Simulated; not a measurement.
**FeO3(NH) (FeHNO₃): reading failed and doubtful runs**

Aim: try 2 inputs for FeO3(NH) (FeHNO₃) as typed, read how each ends, and find what has to change.

Program: an electronic-structure code, Gaussian basis. Level of theory: the settings change from run to run. These are calculated values, not measurements.

1 further run of the same task is left out (it didn't finish). Runs told in other sessions of the task aren't counted.

### 1 The relaxed structure

An earlier PBE-D4/def2-SVP relaxation fixed the geometry.

6 atoms, charge 0, spin multiplicity 1.

Atoms are counted from 1 here; the program's logs count them from 0.

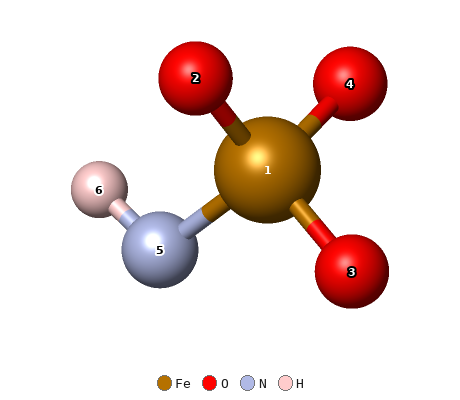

The geometry (iron orange, oxygen red, nitrogen light blue, hydrogen pink); atoms are numbered from 1 in the order of the file.

As a file:

```mol
FeHNO3
  3D, bonds by distance, orders not assigned

  6  5  0  0  0  0  0  0  0  0999 V2000
    0.2660    0.2984    0.0851 Fe  0  0
    0.0852    0.2128    1.6690 O   0  0
    1.7790    0.5066   -0.3205 O   0  0
   -0.6590    1.4820   -0.4555 O   0  0
   -0.2358   -1.1400   -0.5984 N   0  0
   -1.2353   -1.3598   -0.3798 H   0  0
  1  2  8  0
  1  3  8  0
  1  4  8  0
  1  5  8  0
  5  6  8  0
M  END
```

### 2 Input 1

File in.yaml:

```yaml
crystal:
  periodic: [true, true, true]
  atoms:
    - {symbol: Fe, position_ang: [0.292735, 0.281454, 0.054789]}
    - {symbol: O, position_ang: [0.099098, 0.238729, 1.678979]}
    - {symbol: O, position_ang: [1.790208, 0.541398, -0.309269]}
    - {symbol: O, position_ang: [-0.657367, 1.468082, -0.462929]}
    - {symbol: N, position_ang: [-0.243206, -1.107889, -0.596869]}
    - {symbol: H, position_ang: [-1.251582, -1.308943, -0.337767]}
basis:
  gaussian: {orbitals: ANO-RCC-VTZP}
hamiltonian: {xc: {name: CAM-B3LYP}}
scf: {omitted_lower_state_checks: [starts]}
output: {forces: true}
```

On the command line:

```sh
$ dft run in.yaml --threads 4 --pin off --events-out ev --progress --plain --max-ram 3916MiB
```

The log of the run:

```text
Error: YAML parse error: error: line 2 column 3: crystal: missing field `lattice` (a structure is typed as `lattice` and `atoms`, a molecule's as `atoms` in Å alone, or read from a run's directory, `checkpoint`)
 --> <input>:2:3
  |
1 | crystal:
2 |   periodic: [true, true, true]
  |   ^ crystal: missing field `lattice` (a structure is typed as `lattice` and `atoms`, a molecule's as `atoms` in Å alone, or read from a run's directory, `checkpoint`)
3 |   atoms:
4 |     - {symbol: Fe, position_ang: [0.292735, 0.281454, 0.054789]}
  |
```

Wall time 0.05 s (4 threads of Arm Neoverse V1, shared host).

What is wrong: Refused before any calculation. The molecule is marked periodic without a cell. Its coordinates are also moved off the relaxed structure (shortest distance 1.06 Å, against 1.05 Å), and have to be restored too. Fix: set periodic to false, or give a lattice.

### 3 Input 2

File in.yaml:

```yaml
crystal:
  periodic: [false, false, false]
  atoms:
    - {symbol: Fe, position_ang: [0.266042, 0.298437, 0.085122]}
    - {symbol: O, position_ang: [0.085162, 0.212817, 1.669030]}
    - {symbol: O, position_ang: [1.778961, 0.506603, -0.320477]}
    - {symbol: O, position_ang: [-0.659041, 1.481966, -0.455492]}
    - {symbol: N, position_ang: [-0.235804, -1.139979, -0.598396]}
    - {symbol: H, position_ang: [-1.235320, -1.359833, -0.379788]}
basis:
  gaussian: {orbitals: def2-mTZVP}
hamiltonian: {xc: {name: HF}, dispersion: rvv10}
scf: {lower_state_search: light}
output: {forces: true}
```

Same command.

The log of the run:

```text
Error: inconsistent input (hamiltonian.dispersion, hamiltonian.xc): `dispersion: rvv10` has no transferable b for PBE exchange — Sabatini et al. (2013) fitted b=6.3 to rPW86, and the PBE refits of Peng & Perdew (2017) are task-dependent (b=6.6 S22 / b=10.0 layered). Use `xc: {exchange: rpw86, correlation: pbe}` for the original rVV10 or `xc: r2scan` for the r²SCAN+rVV10 pairing
```

It took 0.05 s on 4 threads of Arm Neoverse V1, shared host.

Diagnosis: The program refused the input. The dispersion term doesn't go with the functional. Cure: leave the dispersion key out, or pick one that has parameters for this functional.

### 4 Summary

```csv
input,level,ended,cause,time
1,CAM-B3LYP/ANO-RCC-VTZP,refused,the molecule is marked periodic without a cell,0.05 s
2,HF/def2-mTZVP,refused,the dispersion term doesn't go with the functional,0.05 s
```

**Reading.** 2 refused. A refusal costs next to no computing time.
